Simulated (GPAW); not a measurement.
# BeS: how losses change with momentum transfer

BeS (space group F4̄3m, No. 216), a = 4.850 Å. GPAW computed the loss function with LDA in the random-phase approximation, with local fields, on 14 × 14 × 14 k-points and with Lorentzian lines of 0.20 eV full width. Each curve belongs to one momentum that the fast electron hands over, and is widened by a Gaussian of 0.8 eV, much as a spectrometer would do.

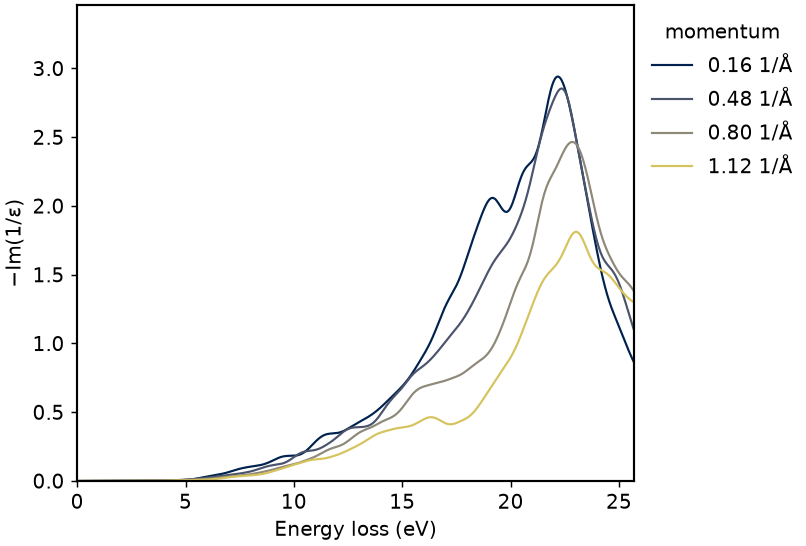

| momentum (1/Å) | highest point (eV) | its height |
| --- | --- | --- |
| 0.16 | 22.2 | 2.94 |
| 0.48 | 22.4 | 2.85 |
| 0.80 | 22.9 | 2.47 |
| 1.12 | 23.0 | 1.81 |

The highest point moves up with momentum, from 22.2 to 23.0 eV. Its height falls with each step. The momentum points along a body diagonal of the cube.

Small ripples in the curves can come from the mesh.

Measured cost of this study's runs, whether or not they are used above (GPAW, LDA, BeS, 2 atoms, cutoff 400 eV), all on 1 thread of Arm Neoverse V1, shared host:

| run | k-mesh | local-field cutoff | wall time |
| --- | --- | --- | --- |
| SCF | 8×8×8 | – | 3 s |
| states at fixed density | 14×14×14 | – | 19 s |
| loss spectrum | 14×14×14 | 50 eV | 17 s |

Each time is that of one step. Some steps read the files of earlier runs, which need not all be listed here.
